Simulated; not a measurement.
# GaAs (F-43m) under biaxial strain in the (111) plane

Aim: how do the optical modes of GaAs (F-43m) shift and split under this strain?

Main program and level: unnamed code; DFT PBE, scalar-relativistic, plane waves, PAW; PAW set soft_1.

## 1. The structure

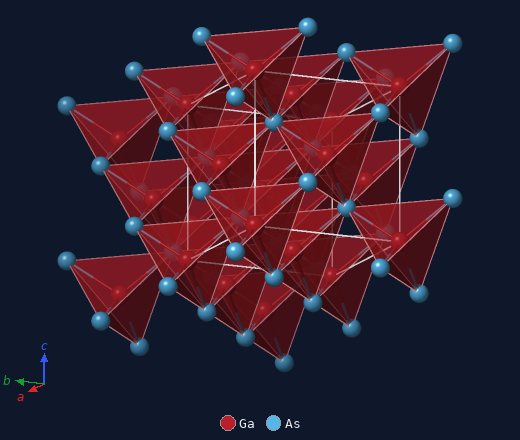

The cell as given, from a free direction (gallium red, arsenic blue). 2×1×1 cells are drawn. This picture shows the conventional cell, with its axes. Some periodic images of atoms are drawn too.

## 2. Bringing the structure to rest

The cell and atoms are relaxed, since residual forces and stress would shift the frequencies.

The input, input.yaml:

```yaml
crystal:
  lattice:
    - [0.0, 2.82685, 2.82685]
    - [2.82685, 0.0, 2.82685]
    - [2.82685, 2.82685, 0.0]
  atoms:
    - { symbol: Ga, position: [0.0, 0.0, 0.0] }
    - { symbol: As, position: [0.75, 0.75, 0.75] }
kpoints:
  mp_grid: { grid: [12, 12, 12] }
hamiltonian:
  xc: pbe
  pseudopotentials: { kind: paw, paw: { folder: soft_1 } }
scf:
  occupations: { method: gaussian, width: 0.02 }
output:
  forces: true
  stress: true
  eigenvalues: true
  write_density: true
  write_potential: true
  elf: true
  volumetric_format: npy
relax:
  adjacent_minimum: "off"
  f_tol: 0.005
  max_steps: 80
  cell: { stress_tol: 0.05 }
```

Run with:

```bash
$ dft run input.yaml --threads 4 --pin off --max-ram 10240MiB --backend cpu --events-out ev --progress --plain --runs-dir out
```

Numbers of over 12 decimals in the logs are rounded to 6 here.

The program printed:

```text
Engine: dft, aarch64-unknown-linux-gnu
Pseudopotentials: kind: paw
Pseudopotential: Ga, paw, valence charge 13, recommended cutoff 420 eV (normal), soft_1/Ga.paw
Pseudopotential: As, paw, valence charge 15, recommended cutoff 420 eV (normal), soft_1/As.paw
Functional definition: PBE
  parameter kappa = 0.804
  parameter beta = 0.066725
  exchange = pbe_x(kappa = kappa, mu = beta*pi^2/3)
  correlation = pbe_c(beta = beta)
Crystal: 2 atoms, lattice volume = 45.179 Å³
Basis set: ecut = 420 eV, 893 PW (Γ), exchange–correlation on 54×54×54 points (8 copies of the dense FFT grid, shifted against one another)
Bands: 18, of which v1, the nominal top of the filled ones, is band 14 counted from 1 (13 counted from 0)
Symmetry: 24 space group operations
Space group: F-43m (ITA 216), of the structure as read, at distance tolerance 3.6e-5 Å
k-points: 72 of 1728 (time reversal used)
Non-local potential: Ga, projectors of the file, l = 0: 2, l = 1: 2, l = 2: 3, l = 3: 1
Non-local potential: As, projectors of the file, l = 0: 2, l = 1: 2, l = 2: 3, l = 3: 1
PAW form: soft (Blöchl's): semilocal exchange-correlation on the pseudo side does not see the compensation charge
PAW one-centre angular grid: Ga, 590 points (default); XC on 64 Gauss nodes
PAW one-centre angular grid: As, 590 points (default); XC on 64 Gauss nodes
Initial density: superposition of atomic densities (chi_scale 0.1, normalization cell, long waves kept (reshape's long-wave potential 0.00 eV rms))
Initial wavefunctions: pseudopotential atomic-orbital guess
Functional: x = pbe(κ = 0.804, μ = 0.219515), c = pbe(β = 0.066725)
SCF iter   1: F=—  HF=-8639.935733 eV  |F-HF|=—  |Δ(HF+E_count)|=         —  Δρ=4.37e-2  dr2=4.80e-1  ethr=3.10e-3  ⟨swp⟩=6.0  Hψ=6211  notcnv=0
preconditioner: auto → none  [insulator: Δε(μ)=0.521 eV  Ē_g=15.729 eV  σ=0.020 eV  W_gap=1.00  n_scr=14 (ndim 8)  ℏωp=23.4 eV  f_vac=0.001  D(μ)=0.00/eV (n_scr^D=0)  ε∞_Penn≈3.2]
SCF iter   2: F=—  HF=-8639.864176 eV  |F-HF|=—  |Δ(HF+E_count)|=   7.16e-2  Δρ=1.87e-2  dr2=8.86e-2  ethr=1.72e-3  ⟨swp⟩=2.0  Hψ=2160  notcnv=0
SCF iter   3: F=—  HF=-8639.858655 eV  |F-HF|=—  |Δ(HF+E_count)|=   5.52e-3  Δρ=6.01e-3  dr2=9.40e-3  ethr=3.16e-4  ⟨swp⟩=2.1  Hψ=2252  notcnv=0
SCF iter   4: F=—  HF=-8639.850855 eV  |F-HF|=—  |Δ(HF+E_count)|=   7.80e-3  Δρ=9.09e-4  dr2=1.30e-4  ethr=3.36e-5  ⟨swp⟩=2.7  Hψ=2306  notcnv=0
SCF iter   5: F=—  HF=-8639.850944 eV  |F-HF|=—  |Δ(HF+E_count)|=   8.85e-5  Δρ=2.39e-4  dr2=1.88e-5  ethr=4.63e-7  ⟨swp⟩=2.0  Hψ=2304  notcnv=0
SCF iter   6: F=—  HF=-8639.850943 eV  |F-HF|=—  |Δ(HF+E_count)|=   4.78e-7  Δρ=6.93e-5  dr2=1.19e-6  ethr=6.73e-8  ⟨swp⟩=2.0  Hψ=2304  notcnv=0
SCF iter   7: F=-8639.850943 eV  HF=-8639.850943 eV  |F-HF|=2.23e-8  |Δ(HF+E_count)|=   1.64e-7  Δρ=1.07e-5  dr2=3.55e-8  ethr=3.57e-10  ⟨swp⟩=9.8  Hψ=11335  notcnv=0
SCF 1 converged in 7 iterations: F = -8639.850943 eV  dr2 = 3.55e-8
  Residual-converged pass: ⟨swp⟩=1.0  Hψ=1585  notcnv=0  max |occ|·‖R‖ = 7.1e-9 eV (tolerance 1.0e-8 eV)  dr2=3.55e-8  dr2_onsite=7.65e-8  max |Δocc| = 1.7e-83
  greatest PAW one-centre occupation: 0.999 electrons in one spin orbital (limit 2), on the As atom at site 1 (counted from 0), in its partial waves of l = 2
relax step   1: F+E_penalty+E_count = -8639.85094345 eV  Δ(F+E_penalty+E_count) = +0.000e0 eV  max|allowed force component| = 2.638e-18 eV/Å  Δτ_max = 0.0000 Å  P = +3.313 GPa  Ω = 45.179 Å³  (7 SCF iters, dr2 threshold 1.00e-7 eV, accepted)
Crystal: 2 atoms, lattice volume = 46.959 Å³
Basis set: ecut = 420 eV, 941 PW (Γ), exchange–correlation on 54×54×54 points (8 copies of the dense FFT grid, shifted against one another)
Initial density: handed on by an earlier stage of this run
Initial wavefunctions: those handed on with the density
iter 1 solved again at ethr=4.81e-6 eV; its pass at ethr=3.10e-3 eV (dr2=1.35e-3 eV) is discarded
SCF iter   1: F=—  HF=-8639.871805 eV  |F-HF|=—  |Δ(HF+E_count)|=         —  Δρ=1.65e-3  dr2=1.33e-3  ethr=4.81e-6  ⟨swp⟩=2.0  Hψ=8826  notcnv=0
preconditioner: auto → none  [insulator: Δε(μ)=0.236 eV  Ē_g=15.274 eV  σ=0.020 eV  W_gap=1.00  n_scr=14 (ndim 8)  ℏωp=23.0 eV  f_vac=0.101  D(μ)=0.00/eV (n_scr^D=0)  ε∞_Penn≈3.3]
SCF iter   2: F=—  HF=-8639.871809 eV  |F-HF|=—  |Δ(HF+E_count)|=   3.51e-6  Δρ=7.07e-4  dr2=2.27e-4  ethr=4.73e-6  ⟨swp⟩=2.0  Hψ=1944  notcnv=0
SCF iter   3: F=—  HF=-8639.871882 eV  |F-HF|=—  |Δ(HF+E_count)|=   7.28e-5  Δρ=2.23e-4  dr2=1.43e-5  ethr=8.12e-7  ⟨swp⟩=2.3  Hψ=2287  notcnv=0
SCF iter   4: F=—  HF=-8639.871868 eV  |F-HF|=—  |Δ(HF+E_count)|=   1.35e-5  Δρ=5.43e-5  dr2=9.56e-7  ethr=5.10e-8  ⟨swp⟩=2.0  Hψ=2304  notcnv=0
SCF iter   5: F=-8639.871869 eV  HF=-8639.871869 eV  |F-HF|=1.47e-7  |Δ(HF+E_count)|=   1.09e-6  Δρ=1.85e-5  dr2=1.89e-7  ethr=7.14e-10  ⟨swp⟩=10.8  Hψ=12175  notcnv=0
SCF 2 converged in 5 iterations: F = -8639.871869 eV  dr2 = 1.89e-7
  Residual-converged pass: ⟨swp⟩=1.0  Hψ=1588  notcnv=0  max |occ|·‖R‖ = 7.0e-9 eV (tolerance 1.0e-8 eV)  dr2=1.89e-7  dr2_onsite=1.91e-7  max |Δocc| = 4.3e-26
relax step   2: F+E_penalty+E_count = -8639.87186905 eV  Δ(F+E_penalty+E_count) = -2.093e-2 eV  max|allowed force component| = 4.536e-18 eV/Å  Δτ_max = 0.0000 Å  P = +0.617 GPa  Ω = 46.959 Å³  energy of the carried Pulay correction = -3.656e-4 eV  (5 SCF iters, dr2 threshold 2.00e-7 eV, accepted)
Crystal: 2 atoms, lattice volume = 47.386 Å³
iter 1 solved again at ethr=2.53e-7 eV; its pass at ethr=3.10e-3 eV (dr2=7.08e-5 eV) is discarded
SCF iter   1: F=—  HF=-8639.872669 eV  |F-HF|=—  |Δ(HF+E_count)|=         —  Δρ=3.91e-4  dr2=7.26e-5  ethr=2.53e-7  ⟨swp⟩=3.3  Hψ=8569  notcnv=0
preconditioner: auto → none  [insulator: Δε(μ)=0.168 eV  Ē_g=15.247 eV  σ=0.020 eV  W_gap=1.00  n_scr=14 (ndim 8)  ℏωp=22.9 eV  f_vac=0.097  D(μ)=0.00/eV (n_scr^D=0)  ε∞_Penn≈3.3]
SCF iter   2: F=—  HF=-8639.872667 eV  |F-HF|=—  |Δ(HF+E_count)|=   1.79e-6  Δρ=1.64e-4  dr2=1.25e-5  ethr=2.53e-7  ⟨swp⟩=2.0  Hψ=1944  notcnv=0
SCF iter   3: F=—  HF=-8639.872672 eV  |F-HF|=—  |Δ(HF+E_count)|=   4.78e-6  Δρ=6.26e-5  dr2=1.20e-6  ethr=4.45e-8  ⟨swp⟩=2.0  Hψ=1945  notcnv=0
SCF iter   4: F=-8639.872671 eV  HF=-8639.872671 eV  |F-HF|=5.31e-8  |Δ(HF+E_count)|=   7.40e-7  Δρ=1.34e-5  dr2=5.98e-8  ethr=7.14e-10  ⟨swp⟩=11.7  Hψ=12312  notcnv=0
SCF 3 converged in 4 iterations: F = -8639.872671 eV  dr2 = 5.98e-8
relax step   3: F+E_penalty+E_count = -8639.87267127 eV  Δ(F+E_penalty+E_count) = -8.022e-4 eV  max|allowed force component| = 4.789e-18 eV/Å  Δτ_max = 0.0000 Å  P = +0.052 GPa  Ω = 47.386 Å³  energy of the carried Pulay correction = -4.512e-4 eV  (4 SCF iters, dr2 threshold 2.00e-7 eV, accepted)
[...]
relax step   4: F+E_penalty+E_count = -8639.87267006 eV  Δ(F+E_penalty+E_count) = +1.207e-6 eV  max|allowed force component| = 9.035e-18 eV/Å  Δτ_max = 0.0000 Å  P = +0.001 GPa  Ω = 47.426 Å³  energy of the carried Pulay correction = -4.592e-4 eV  (4 SCF iters, dr2 threshold 6.82e-9 eV, accepted)
Basis set: ecut = 420 eV, 941 PW (Γ), exchange–correlation on 60×60×60 points (8 copies of the dense FFT grid, shifted against one another)
Initial wavefunctions: pseudopotential atomic-orbital guess (no wavefunctions were taken with the density)
iter 1 solved again at ethr=3.91e-7 eV; its pass at ethr=3.10e-3 eV (dr2=1.10e-4 eV) is discarded
SCF iter   1: F=—  HF=-8639.871148 eV  |F-HF|=—  |Δ(HF+E_count)|=         —  Δρ=3.97e-4  dr2=2.34e-6  ethr=3.91e-7  ⟨swp⟩=3.0  Hψ=9293  notcnv=0
preconditioner: auto → none  [insulator: Δε(μ)=0.162 eV  Ē_g=15.249 eV  σ=0.020 eV  W_gap=1.00  n_scr=14 (ndim 8)  ℏωp=22.9 eV  f_vac=0.093  D(μ)=0.00/eV (n_scr^D=0)  ε∞_Penn≈3.3]
SCF iter   2: F=—  HF=-8639.872645 eV  |F-HF|=—  |Δ(HF+E_count)|=   1.50e-3  Δρ=2.02e-4  dr2=8.57e-7  ethr=8.37e-9  ⟨swp⟩=2.0  Hψ=1950  notcnv=0
SCF iter   3: F=—  HF=-8639.873107 eV  |F-HF|=—  |Δ(HF+E_count)|=   4.61e-4  Δρ=4.37e-5  dr2=1.35e-7  ethr=3.06e-9  ⟨swp⟩=2.0  Hψ=1944  notcnv=0
SCF iter   4: F=—  HF=-8639.873128 eV  |F-HF|=—  |Δ(HF+E_count)|=   2.14e-5  Δρ=8.57e-6  dr2=7.49e-9  ethr=4.84e-10  ⟨swp⟩=2.0  Hψ=1944  notcnv=0
SCF iter   5: F=—  HF=-8639.873129 eV  |F-HF|=—  |Δ(HF+E_count)|=   6.13e-7  Δρ=9.84e-7  dr2=2.31e-10  ethr=2.67e-11  ⟨swp⟩=2.0  Hψ=1944  notcnv=0
SCF iter   6: F=-8639.873129 eV  HF=-8639.873129 eV  |F-HF|=6.00e-11  |Δ(HF+E_count)|=   6.19e-9  Δρ=1.97e-7  dr2=1.50e-11  ethr=1.00e-12  ⟨swp⟩=4.0  Hψ=6113  notcnv=0
SCF 5 converged in 6 iterations: F = -8639.873129 eV  dr2 = 1.50e-11
relax step   5: F+E_penalty+E_count = -8639.87312884 eV  Δ(F+E_penalty+E_count) = -4.588e-4 eV  max|allowed force component| = 9.017e-18 eV/Å  Δτ_max = 0.0000 Å  P = +0.001 GPa  Ω = 47.426 Å³  stress off target by 8.47e-4 GPa  SCF on the basis re-selected at this cell (its energy is not comparable with the rows above)  (6 SCF iters)
basis re-selected at this cell: Δ(F+E_penalty+E_count) = -4.588e-4 eV, ΔP = -0.000 GPa vs the last step (what re-selecting the basis moved, of the pressure what is left beyond the Pulay correction that the steps carried, after the strain that the cell walked since its last selection, with what the two solves' SCF thresholds leave and, on support functions, any second-order correction that the steps lacked; it is no measure of the basis error at this ecutwfc). The dense FFT grid was sized anew with the basis: this SCF ran on 30×30×30 points, the steps before it on 27×27×27, so part of this shift can come from that change (see relax.cell in the input reference). [rest of the remark cut]
SCF converged after 6 iterations
Free energy (F): -8639.873129 eV
Harris-Foulkes:  -8639.873129 eV  (|F-HF|=6.00e-11)
Internal energy: -8639.873129 eV  (E = F + TS)
E sigma→0 (E₀):  -8639.873129 eV
Fermi energy:    7.374947 eV
--- Per-component energies (eV) ---
  E_band       = -334.453525
  E_kinetic    = 208.616799
  E_local      = -3728.551953  (includes V_loc(G=0)·N_el)
  E_nonlocal   = -486.473316
  E_hartree    = 2159.992160
  E_xc         = -133.350007
  E_vxc        = -129.210230  (∫ρ·V_xc dr)
  E_paw        = -4004.680578  (= ΣΔE_a)
  E_vpaw       = -518.818861  (= ΣTr[D̂ρ^β])
  E_aug_tail   = -0.000233  (compensation charges beyond the density's cutoff)
  E_ewald      = -2655.426001
  E_smearing   = -0.000000  (= −TS)
  E_closure    = 0.000000  (closes the sum)
  Σ components = -8639.873129   (vs F -8639.873129, Δ=0.00e0)
--- Forces (eV/Å), atoms counted from 1 ---
  atom   1  Ga    -0.00000000    -0.00000000    -0.00000000
  atom   2  As     0.00000000     0.00000000     0.00000000
  max |Σ_I F_I| component: 1.48e-17 eV/Å
--- Stress (GPa, compression-positive) ---
        0.000847       0.000000       0.000000
       -0.000000       0.000847       0.000000
        0.000000       0.000000       0.000847
  P = ⅓ Tr σ = 0.0008 GPa (0.008 kbar)
--- Band table (eV; the first three rows and the last of 72) ---
  k-point 0: bands = [... 10 lower, -5.0960, 7.2929, 7.2929, 7.2929, 7.4543, 11.0194, 11.0194, 11.0194]
  k-point 1: bands = [... 10 lower, -5.0199, 6.0126, 7.1884, 7.1884, 8.4032, 11.1447, 11.1773, 11.1773]
  k-point 2: bands = [... 10 lower, -4.7982, 4.5938, 6.9405, 6.9405, 8.7317, 11.5350, 11.5350, 11.8328]
  k-point 71: bands = [... 10 lower, -2.7578, 0.8730, 3.9856, 4.1772, 11.6894, 11.9908, 12.5541, 13.3222]
--- Relaxed structure (4 steps of the walk, 4 accepted, 1 SCFs on fresh bases) ---
  F+E_penalty+E_count = -8639.87312884 eV   max|allowed force component| = 9.017e-18 eV/Å   (the final SCF, on the basis selected at the relaxed cell)
  cell:  # Å, volume = 47.4256 Å³
    - [0, 2.872947, 2.872947]
    - [2.872947, 0, 2.872947]
    - [2.872947, 2.872947, 0]
  atoms:
    - { symbol: Ga, position: [0, 0, 0] }
    - { symbol: As, position: [0.750000, 0.750000, 0.750000] }
```

Elapsed: 9.6 s, on 4 threads of Arm Neoverse V1, shared host; peak memory 0.44 GiB.

The steps of the relaxation:

```tsv
step	energy less that of the first step (eV)	largest force component (eV/Å)	pressure (GPa)	volume (Å³)
1	0.0000	0.0000	3.31	45.18
2	-0.0209	0.0000	0.62	46.96
3	-0.0217	0.0000	0.05	47.39
4	-0.0217	0.0000	0.00	47.43
5*	-0.0222	0.0000	0.00	47.43
```

Relaxation steps marked * repeat the geometry before them on a plane-wave basis chosen anew for their cell, so energy and pressure can jump there.

Forces are held to the 24 operations that the run works with; a distortion that breaks them can't arise in this run.

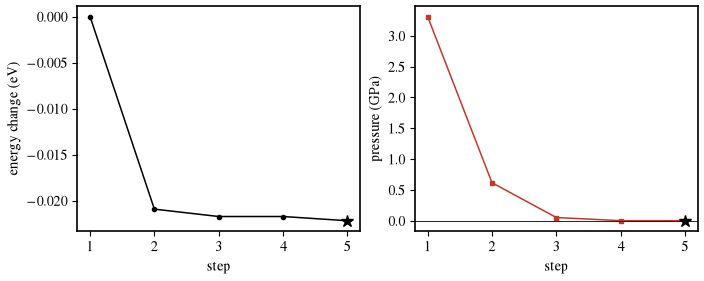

Energy and pressure along the relaxation. Stars mark steps on a basis chosen anew.

```tsv
conventional cell, symmetrised	before	after	change
a (Å)	5.654	5.746	+1.6 %
b (Å)	5.654	5.746	+1.6 %
c (Å)	5.654	5.746	+1.6 %
volume (Å³/atom)	22.59	23.71	+5.0 %
```

The relaxed structure:

```
Ga As
1.0
     0.00000    2.87295    2.87295
     2.87295    0.00000    2.87295
     2.87295    2.87295    0.00000
Ga As
1 1
Direct
  0.00000 0.00000 0.00000
  0.75000 0.75000 0.75000
```

Numbers from this step:

```yaml
pressure: 8.47e-4 GPa
gap_on_the_k_mesh: 0.1614 eV
volume_per_atom: 23.71 Å³
```

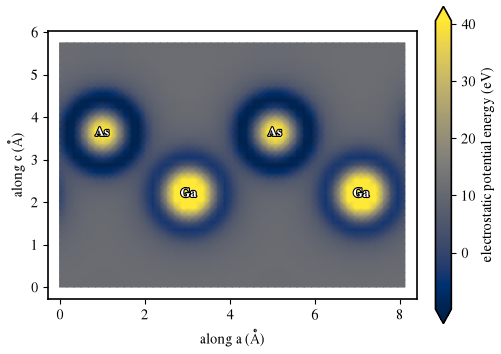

Electrostatic potential energy in the ac plane of a cell with a along [110], b along [-110] and c along [001] of the cube at fractional y = 0.000, with atoms of Ga and As within 0.2 Å of it. With pseudopotentials it is smooth inside the atoms' cores, unlike the true potential. The map starts off the cell's origin, so that atoms lie inside it.

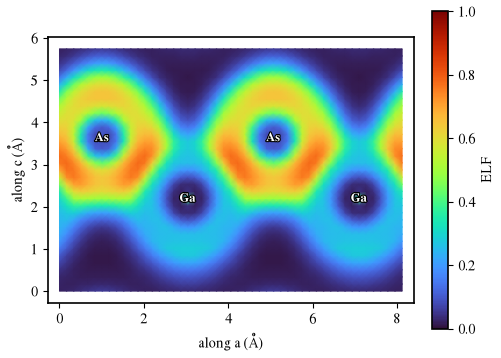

ELF in the ac plane of a cell with a along [110], b along [-110] and c along [001] of the cube at fractional y = 0.000, with atoms of Ga and As within 0.2 Å of it. It is the smooth field of the valence electrons, not physical close to the nuclei. The map starts off the cell's origin, so that atoms lie inside it.

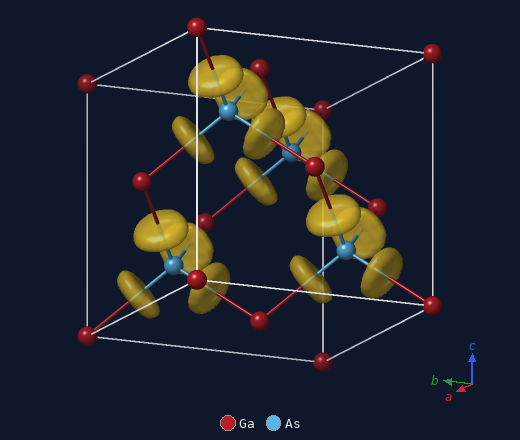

Surface of ELF = 0.7. Bonds to atoms that aren't drawn are left out.

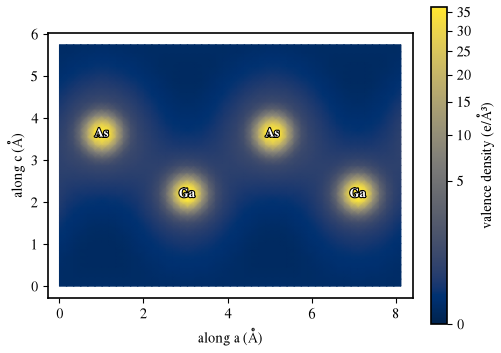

Valence density in the ac plane of a cell with a along [110], b along [-110] and c along [001] of the cube at fractional y = 0.000, with atoms of Ga and As within 0.2 Å of it. It is the smooth field of the valence electrons, not physical close to the nuclei. The map starts off the cell's origin, so that atoms lie inside it. The colour scale is stretched toward low values.

In this step the volume went from 22.59 to 23.71 Å³/atom.

## 3. Tight relaxation

Phonons need small forces and stress, so the relaxation is finished with tight tolerances on 12×12×12 k points.

input.yaml, the sections that differ from step 2:

```yaml
crystal:
  lattice:
    - [0.0, 2.8729471804, 2.8729471804]
    - [2.8729471804, 0.0, 2.8729471804]
    - [2.8729471804, 2.8729471804, 0.0]
  atoms:
    - { symbol: Ga, position: [0.0, 0.0, 0.0] }
    - { symbol: As, position: [0.75, 0.75, 0.75] }
output:
  forces: true
  stress: true
  eigenvalues: true
relax:
  adjacent_minimum: "off"
  f_tol: 0.001
  max_steps: 60
  cell: { stress_tol: 0.01 }
# kpoints, hamiltonian, scf: as in step 2
```

The program printed:

```text
[...]
Crystal: 2 atoms, lattice volume = 47.426 Å³
Basis set: ecut = 420 eV, 941 PW (Γ), exchange–correlation on 60×60×60 points (8 copies of the dense FFT grid, shifted against one another)
Bands: 18, of which v1, the nominal top of the filled ones, is band 14 counted from 1 (13 counted from 0)
Symmetry: 24 space group operations
[...]
k-points: 72 of 1728 (time reversal used)
[...]
k-point 71: bands = [... 10 lower, -2.7578, 0.8730, 3.9856, 4.1772, 11.6894, 11.9908, 12.5541, 13.3222]
--- Relaxed structure (1 steps of the walk, 1 accepted, 1 SCFs on fresh bases) ---
[...]
cell:  # Å, volume = 47.4256 Å³
    - [0.0, 2.8729471804, 2.8729471804]
    - [2.8729471804, 0.0, 2.8729471804]
    - [2.8729471804, 2.8729471804, 0.0]
  atoms:
    - { symbol: Ga, position: [0.0, 0.0, 0.0] }
    - { symbol: As, position: [0.75, 0.75, 0.75] }
[key lines of the parts left out:]
SCF converged after 6 iterations
Free energy (F): -8639.873129 eV
Fermi energy:    7.374946 eV
P = ⅓ Tr σ = 0.0009 GPa (0.009 kbar)
```

Wall time 4.5 s (4 threads); peak memory 0.42 GiB; 15 s of CPU time.

Little changed from the start: no atom moved by 0.005 Å and no cell edge by 0.1 %.

This step gave:

* pressure: 8.57e-4 GPa

The forces vanish by symmetry and the pressure is 0.001 GPa, within the tolerances set. The cell now holds 23.71 Å³/atom.

(Continued in part 2 of 2.)

[Logs are printed without paths, hosts, clocks, repeated set-up lines and the standing remarks that a program may print on its own settings, such as how far it seeks lower states.]

[Hosts, paths, dates, database ids (printed as entryN), source tags and the programs' standing remarks are cut or masked in the printed files.]
